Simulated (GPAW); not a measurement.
# What local fields do to CsCl

CsCl (space group Pm3̄m, No. 221), with a = 4.123 Å. GPAW computed the response with LDA, with local fields in the random-phase approximation (RPA), on a mesh of 18 × 18 × 18 k-points, with Lorentzian lines of 0.20 eV full width, widened afterwards by a Gaussian of 0.20 eV to dampen the ripples of the k-mesh.

An outer field makes the electrons answer unevenly within the cell, and that unevenness acts back on them. Leaving it out gives the dashed curve.

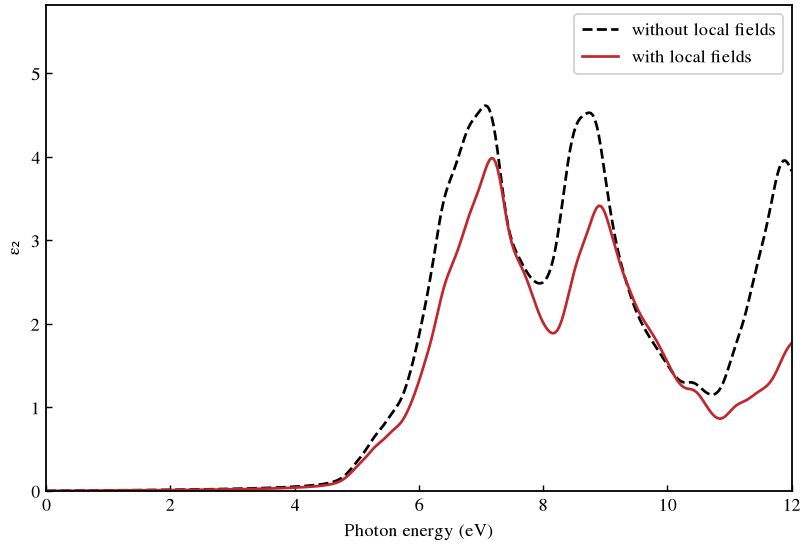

Local fields take the electrons' dielectric constant ε∞ from 3.25 to 2.77, a change of −14.8 %. Over the range shown they shrink the area under ε₂ by 24 %. The tallest peak of ε₂ stays near 7.2 eV while its height goes from 4.61 to 3.98.

Small bumps, above all near the onset, can be left over from the k-mesh. The attraction between electron and hole is left out; with a gap this wide it binds excitons that shape the first part of a measured spectrum. Since LDA tends to underestimate gaps, a measured spectrum probably starts at higher energy, and what the run absorbs below the true gap is an error of the functional.

Measured cost of this study's runs, whether or not they are used above (GPAW, LDA, CsCl, 2 atoms, cutoff 450 eV), all on 1 thread of Intel Xeon Platinum 8559C (Emerald Rapids), shared host:

| run | k-mesh | local-field cutoff | wall time |
| --- | --- | --- | --- |
| SCF | 6×6×6 | – | 4.2 s |
| states at fixed density | 18×18×18 | – | 3.9 min |
| dielectric function | 18×18×18 | 100 eV | 38 s |

Each time is that of one step. Some steps read the files of earlier runs, which need not all be listed here.
